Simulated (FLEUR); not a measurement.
# CeSb: which magnetic order is lowest

A self-consistent run ends on one state, which hangs on the start. Several orders of CeSb are started in FLEUR and their energies compared.

Calculated with FLEUR MaX-R8.1; PBE with U = 6 eV on Ce f; all-electron FLAPW, Dirac cores, scalar-relativistic bands.

The database entry behind the starting cell differs from later determinations by our own check (about 0.3 % short), so it need not match the best structure at ambient conditions.

### Step 1. Starting point

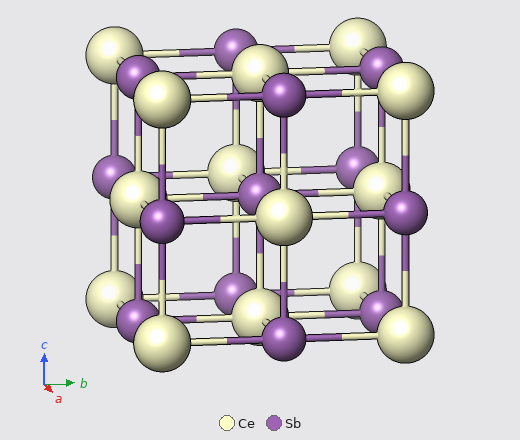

The cell as given, slightly off an axis (cerium light yellow, antimony purple). This picture shows the conventional cell, with its axes. Some periodic images of atoms are drawn too.

### Step 2. Run 1 (ferro +)

The parallel start is the test of whether parallel moments hold. A Hubbard U acts on the open shell, since semilocal functionals spread its electrons too much.

The file n_mmp_mat seeds the f occupations with whole cubic orbitals by Hund's first rule, so that the U acts from the first pass. inpgen writes inp.xml from crystal.txt; cutoffs, mixing, functional, smearing and local orbitals are then set in the file. The k list default-1 (kpts.xml, not shown) is a Γ-centred 12×12×12 mesh; where the ranks do not divide the number of points, some are split in two of half the weight.

The input, inp.xml:

```
<?xml version="1.0" encoding="UTF-8" standalone="no"?>
<fleurInput fleurInputVersion="0.39">
   <comment>
      CeSb
   </comment>
   <calculationSetup>
      <cutoffs Kmax="3.6" Gmax="10.8" GmaxXC="10.8" numbands="0"/>
      <scfLoop itmax="120" minDistance="0.0001" maxIterBroyd="15" imix="Anderson" alpha="0.05" precondParam="0.0" spinf="2.0" sdNocoIR="T"/>
      <coreElectrons ctail="T" frcor="F" kcrel="0" coretail_lmax="0"/>
      <xcFunctional name="pbe" relativisticCorrections="F"/>
      <magnetism jspins="2"/>
      <soc l_soc="F" theta="0.0" phi="0.0" spav="F"/>
      <expertModes spex="0" secvar="F"/>
      <geometryOptimization l_f="F" forcealpha="1.0" forcemix="BFGS" epsdisp="0.00001" epsforce="0.00001"/>
      <ldaU l_linMix="F" mixParam="0.05" spinf="1.0"/>
   </calculationSetup>
   <cell>
      <bzIntegration valenceElectrons="27.0" mode="hist" fermiSmearingEnergy="0.00367493">
         <kPointListSelection listName="default-1"/>
         <xi:include xmlns:xi="http://www.w3.org/2001/XInclude" href="kpts.xml"> </xi:include>
      </bzIntegration>
      <xi:include xmlns:xi="http://www.w3.org/2001/XInclude" href="sym.xml"> </xi:include>
      <bulkLattice scale="1.0">
         <bravaisMatrix>
            <row-1>    0.0000000000000000     6.0461787356576995     6.0461787356576995</row-1>
            <row-2>    6.0461787356576995     0.0000000000000000     6.0461787356576995</row-2>
            <row-3>    6.0461787356576995     6.0461787356576995     0.0000000000000000</row-3>
         </bravaisMatrix>
      </bulkLattice>
   </cell>
   <atomSpecies>
      <species name="Cerium (Ce1.000" element="Ce" atomicNumber="58">
         <mtSphere radius="2.8" gridPoints="925" logIncrement="0.014"/>
         <atomicCutoffs lmax="10" lnonsphr="8"/>
         <electronConfig flipSpins="F">
            <coreConfig>(1s1/2) (2s1/2) (2p1/2) (2p3/2) (3s1/2) (3p1/2) (3p3/2) (4s1/2) (3d3/2) (3d5/2) (4p1/2) (4p3/2) (4d3/2) (4d5/2)</coreConfig>
            <valenceConfig>(5s1/2) (5p1/2) (5p3/2) (6s1/2) (5d3/2) (5d5/2) (4f5/2) (4f7/2)</valenceConfig>
            <stateOccupation state="(5d3/2)" spinUp="0.2" spinDown="0.2"/>
            <stateOccupation state="(5d5/2)" spinUp="0.3" spinDown="0.3"/>
            <stateOccupation state="(4f5/2)" spinUp="0.4285714285714" spinDown="0.0"/>
            <stateOccupation state="(4f7/2)" spinUp="0.5714285714286" spinDown="0.0"/>
         </electronConfig>
         <energyParameters s="6" p="6" d="5" f="4"/>
         <ldaU l="3" U="6.0" J="0.0" l_amf="F"/>
         <lo type="SCLO" l="0" n="5" eDeriv="0"/>
         <lo type="SCLO" l="1" n="5" eDeriv="0"/>
      </species>
      <species name="Antimony (Sb)" element="Sb" atomicNumber="51">
         <mtSphere radius="2.8" gridPoints="925" logIncrement="0.014"/>
         <atomicCutoffs lmax="10" lnonsphr="8"/>
         <electronConfig flipSpins="F">
            <coreConfig>(1s1/2) (2s1/2) (2p1/2) (2p3/2) (3s1/2) (3p1/2) (3p3/2) (4s1/2) (3d3/2) (3d5/2) (4p1/2) (4p3/2)</coreConfig>
            <valenceConfig>(5s1/2) (4d3/2) (4d5/2) (5p1/2) (5p3/2)</valenceConfig>
            <stateOccupation state="(5p1/2)" spinUp="0.500000" spinDown="0.500000"/>
            <stateOccupation state="(5p3/2)" spinUp="1.000000" spinDown="1.000000"/>
         </electronConfig>
         <energyParameters s="5" p="5" d="5" f="4"/>
         <lo type="SCLO" l="2" n="4" eDeriv="0"/>
      </species>
   </atomSpecies>
   <atomGroups>
      <atomGroup species="Cerium (Ce1.000">
         <relPos label="                   1">.0000000000 .0000000000 .0000000000</relPos>
         <force calculate="T" relaxXYZ="TTT"/>
      </atomGroup>
      <atomGroup species="Antimony (Sb)">
         <relPos label="                   2">1.000/2.000 1.000/2.000 1.000/2.000</relPos>
         <force calculate="T" relaxXYZ="TTT"/>
      </atomGroup>
   </atomGroups>
   <output dos="F" band="F" slice="F">
      <bandDOS minEnergy="-.5*Htr" maxEnergy="0.5*Htr" sigma="0.015" storeEVData="T"/>
      <plotting iplot="0" polar="F">
         <plot TwoD="T" vec1="  1.0  0.0  0.0" vec2="  0.0  1.0  0.0" vec3="  0.0  0.0  1.0" zero="  0.0  0.0  0.0" file="plot"/>
      </plotting>
      <moessbauerParams electricFieldGradient="F" isomerShift="F" coreHyperfine="F" valenceHyperfine="F"/>
   </output>
</fleurInput>
```

The input, crystal.txt:

```
CeSb
&input film=F cartesian=F /
0.00000000000  3.19950000000  3.19950000000
3.19950000000  0.00000000000  3.19950000000
3.19950000000  3.19950000000  0.00000000000
1.8897261246
1.0 1.0 1.0

2
58 0.00000000000  0.00000000000  0.00000000000 : 1.000
51 0.50000000000  0.50000000000  0.50000000000

&kpt div1=12 div2=12 div3=12 gamma=T /
```

The run is started by

```bash
OMP_NUM_THREADS=1 inpgen -f crystal.txt > inpgen.log  # inp.xml is then edited as shown
OMP_NUM_THREADS=1 mpirun -n 4 fleur_MPI > fleur.log
```

Output:

```text
Welcome to FLEUR        (www.flapw.de)
      MaX-Release 8.1          (www.max-centre.eu)

 ========== k-point set info ==========
 Selected k-point list: default-1
 k-point list type: mesh
 12 x 12 x 12
 Number of k points: 72

 ------------Calculation Setup---------------------------
 Number of MPI-tasks      :            4
 Number of PE/node        :            4
 Number of OMP-threads    :            1
 k-points in parallel     :            4
 pe's per k-point         :            1
 No of k-point loops      :           18
 Eigenvalue solver        :       lapack
 Number of basis functions:          380
 Approximate size of matrices (H+S) per k-point:         0.002 GB
 --------------------------------------------------------
 Iteration:     1   Distance:      15.81628193 me/bohr^3
 Iteration:     2   Distance:      15.02190518 me/bohr^3
 Iteration:     3   Distance:       2.08053108 me/bohr^3
 Iteration:     4   Distance:       0.66303214 me/bohr^3
 Iteration:     5   Distance:       0.55678591 me/bohr^3
 Iteration:     6   Distance:       0.08347876 me/bohr^3
 Iteration:     7   Distance:       0.07921081 me/bohr^3
 Iteration:     8   Distance:       0.01760007 me/bohr^3
 Iteration:     9   Distance:       0.00994607 me/bohr^3
 Iteration:    10   Distance:       0.00498413 me/bohr^3
 Iteration:    11   Distance:       0.00161335 me/bohr^3
 Iteration:    12   Distance:       0.00096561 me/bohr^3
 Iteration:    13   Distance:       0.00031735 me/bohr^3
 Iteration:    14   Distance:       0.00008129 me/bohr^3

 ********************************************************************
 Run finished successfully
 Stop message:
   all done
 ********************************************************************

--- out.xml (last complete iteration) ---
<iteration numberForCurrentRun="   14" overallNumber="   14">
         [... left out ...]
         <bandgap value="0.0179153393" units="eV"/>
         <sumValenceSingleParticleEnergies value="-9.7854708970" units="Htr"/>
         <FermiEnergy value="0.2919069725" units="Htr"/>
         <valenceDensity>
            <mtCharges spin="1">
               <mtCharge atomType="1" total="5.3075655" s="1.0295629" p="2.8708134" d="0.3925654" f="1.0128716"/>
               <mtCharge atomType="2" total="6.8807451" s="0.7381796" p="1.1302650" d="5.0051951" f="0.0053563"/>
            </mtCharges>
            <mtCharges spin="2">
               <mtCharge atomType="1" total="4.3052437" s="1.0284888" p="2.8661904" d="0.3794959" f="0.0292056"/>
               <mtCharge atomType="2" total="6.8945794" s="0.7393410" p="1.1433699" d="5.0048394" f="0.0053271"/>
            </mtCharges>
            <spinDependentCharge spin="1" total="14.0066897" interstitial="1.8183791" mtSpheres="12.1883106"/>
            <spinDependentCharge spin="2" total="12.9933103" interstitial="1.7934873" mtSpheres="11.1998230"/>
            <totalCharge value="27.0000000000"/>
         </valenceDensity>
         [... left out ...]
         <allElectronCharges>
            <spinDependentCharge spin="1" total="55.0066897" interstitial="1.8185851" mtSpheres="53.1881045"/>
            <spinDependentCharge spin="2" total="53.9933103" interstitial="1.7936951" mtSpheres="52.1996152"/>
            <totalCharge value="108.9999999747"/>
         </allElectronCharges>
         <magneticMomentsInMTSpheres units="muBohr">
            <globalMagMoment atomType="1" vec="0.00000   0.00000   1.00232"/>
            <localMagMoment atomType="1" vec="0.00000   0.00000   1.00232"/>
            <globalMagMoment atomType="2" vec="0.00000   0.00000  -0.01383"/>
            <localMagMoment atomType="2" vec="0.00000   0.00000  -0.01383"/>
         </magneticMomentsInMTSpheres>
         <moessbauerParams unitsHFF="kG" unitsIS="e/bohr^3" unitsEFG="Htr/bohr^2">
         </moessbauerParams>
         <totalEnergy value="   -15349.0758422611" units="Htr">
            <sumOfEigenvalues value="    -9393.9566245874">
               <coreElectrons value="-9384.1711536903"/>
               <valenceElectrons value="-9.7854708970"/>
            </sumOfEigenvalues>
            <densityCoulombPotentialIntegral value="-25249.7476867493"/>
            <densityEffectivePotentialIntegral value="-25747.3844890723"/>
            <chargeDenXCDenIntegral value="-381.1248087293"/>
            <FockExchangeEnergyValence value="0.0000000000"/>
            <FockExchangeEnergyCore value="0.0000000000"/>
            <atomTypeDependentContributions atomType="1">
               <electronNucleiInteractionDifferentMTs value="10781.0931673666"/>
               <MadelungTerm value="-30.7854022012"/>
            </atomTypeDependentContributions>
            <atomTypeDependentContributions atomType="2">
               <electronNucleiInteractionDifferentMTs value="7865.7600229848"/>
               <MadelungTerm value="-18.9721800653"/>
            </atomTypeDependentContributions>
            <dftUCorrection value="-0.1057179758"/>
            <tkbTimesEntropy value="0.0004019229"/>
            <freeEnergy value="-15349.0762441840"/>
            <extrapolationTo0K value="-15349.0760432226"/>
         </totalEnergy>
         <ldaUDensityMatrix>
            <densityMatrixFor spin="1" atomType="1" uIndex="1" l="3" U="6.00000000" J="0.00000000">
               (+0.00634,+0.00000) (+0.00000,+0.00000) (+0.00000,+0.00000) (+0.00000,+0.00000) (+0.00273,+0.00000) (+0.00000,+0.00000) (+0.00000,+0.00000)
               (+0.00000,+0.00000) (+0.49093,+0.00000) (+0.00000,+0.00000) (+0.00000,+0.00000) (+0.00000,+0.00000) (-0.48811,+0.00000) (+0.00000,+0.00000)
               (+0.00000,+0.00000) (+0.00000,+0.00000) (+0.00494,+0.00000) (+0.00000,+0.00000) (+0.00000,+0.00000) (+0.00000,+0.00000) (+0.00273,+0.00000)
               (+0.00000,+0.00000) (+0.00000,+0.00000) (+0.00000,+0.00000) (+0.00846,+0.00000) (+0.00000,+0.00000) (+0.00000,+0.00000) (+0.00000,+0.00000)
               (+0.00273,+0.00000) (+0.00000,+0.00000) (+0.00000,+0.00000) (+0.00000,+0.00000) (+0.00494,+0.00000) (+0.00000,+0.00000) (+0.00000,+0.00000)
               (+0.00000,+0.00000) (-0.48811,+0.00000) (+0.00000,+0.00000) (+0.00000,+0.00000) (+0.00000,+0.00000) (+0.49093,+0.00000) (+0.00000,+0.00000)
               (+0.00000,+0.00000) (+0.00000,+0.00000) (+0.00273,+0.00000) (+0.00000,+0.00000) (+0.00000,+0.00000) (+0.00000,+0.00000) (+0.00634,+0.00000)
            </densityMatrixFor>
            <densityMatrixFor spin="2" atomType="1" uIndex="1" l="3" U="6.00000000" J="0.00000000">
               (+0.00535,+0.00000) (+0.00000,+0.00000) (+0.00000,+0.00000) (+0.00000,+0.00000) (+0.00209,+0.00000) (+0.00000,+0.00000) (+0.00000,+0.00000)
               (+0.00000,+0.00000) (+0.00150,+0.00000) (+0.00000,+0.00000) (+0.00000,+0.00000) (+0.00000,+0.00000) (+0.00116,+0.00000) (+0.00000,+0.00000)
               (+0.00000,+0.00000) (+0.00000,+0.00000) (+0.00427,+0.00000) (+0.00000,+0.00000) (+0.00000,+0.00000) (+0.00000,+0.00000) (+0.00209,+0.00000)
               (+0.00000,+0.00000) (+0.00000,+0.00000) (+0.00000,+0.00000) (+0.00697,+0.00000) (+0.00000,+0.00000) (+0.00000,+0.00000) (+0.00000,+0.00000)
               (+0.00209,+0.00000) (+0.00000,+0.00000) (+0.00000,+0.00000) (+0.00000,+0.00000) (+0.00427,+0.00000) (+0.00000,+0.00000) (+0.00000,+0.00000)
               (+0.00000,+0.00000) (+0.00116,+0.00000) (+0.00000,+0.00000) (+0.00000,+0.00000) (+0.00000,+0.00000) (+0.00150,+0.00000) (+0.00000,+0.00000)
               (+0.00000,+0.00000) (+0.00000,+0.00000) (+0.00209,+0.00000) (+0.00000,+0.00000) (+0.00000,+0.00000) (+0.00000,+0.00000) (+0.00535,+0.00000)
            </densityMatrixFor>
         </ldaUDensityMatrix>
         <ldaUDensityMatrixConvergence>
            <distance spin="1" distance="0.000001"/>
            <distance spin="2" distance="0.000000"/>
         </ldaUDensityMatrixConvergence>
         <densityConvergence units="me/bohr^3">
            <chargeDensity spin="1" distance="0.0000504322"/>
            <chargeDensity spin="2" distance="0.0000626321"/>
            <overallChargeDensity distance="0.0000795299"/>
            <spinDensity distance="0.0000812857"/>
         </densityConvergence>
      </iteration>
```

Elapsed: 60 s, on 4 MPI ranks of Intel Xeon Platinum 8259CL at 2.50GHz (Skylake/Cascade Lake), shared host; peak memory 0.29 GiB.

Spin moment in the muffin-tin sphere by atom:

| atom | spin moment in the muffin-tin sphere (μB) |
| --- | --- |
| Ce1 | 1.00 |
| Sb2 | -0.01 |

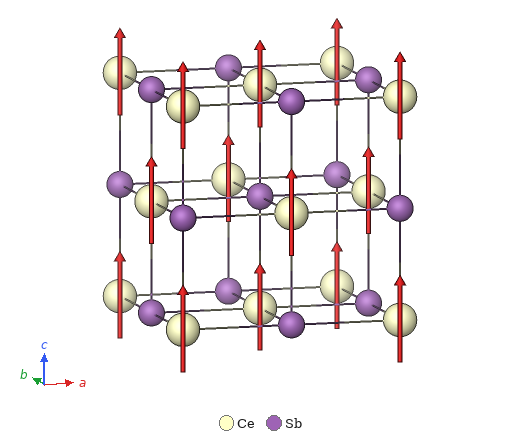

Spin moment in the muffin-tin sphere as arrows, the longest 1.00 μB. Up and down stand for the sign. Arrows give size and sign along the axis of quantisation, drawn up and down the page. Some periodic images of atoms are drawn too.

This step gave:

```
free energy                                                       : -417669.6422 eV
program's band gap on this mesh (in a metal only a level spacing) : 0.01792 eV
magnetization                                                     : 1.013 μB
final state                                                       : ferromagnetic
```

After 14 cycles the largest moment stands at 1.00 μB.

(Continued in part 2 of 3.)

[Logs and program files are shortened in this print: banners, set-up blocks, solver, clock and traceback lines can be left out without a mark of their own.]

[Logs are printed without paths, hosts, clocks, repeated set-up lines and the standing remarks that a program may print on its own settings, such as how far it seeks lower states.]

[Hosts, paths, dates, database ids (printed as entryN), source tags and the programs' standing remarks are cut or masked in the printed files.]

[Where a cell is said to come from a database of computed structures, the database is the Materials Project.]
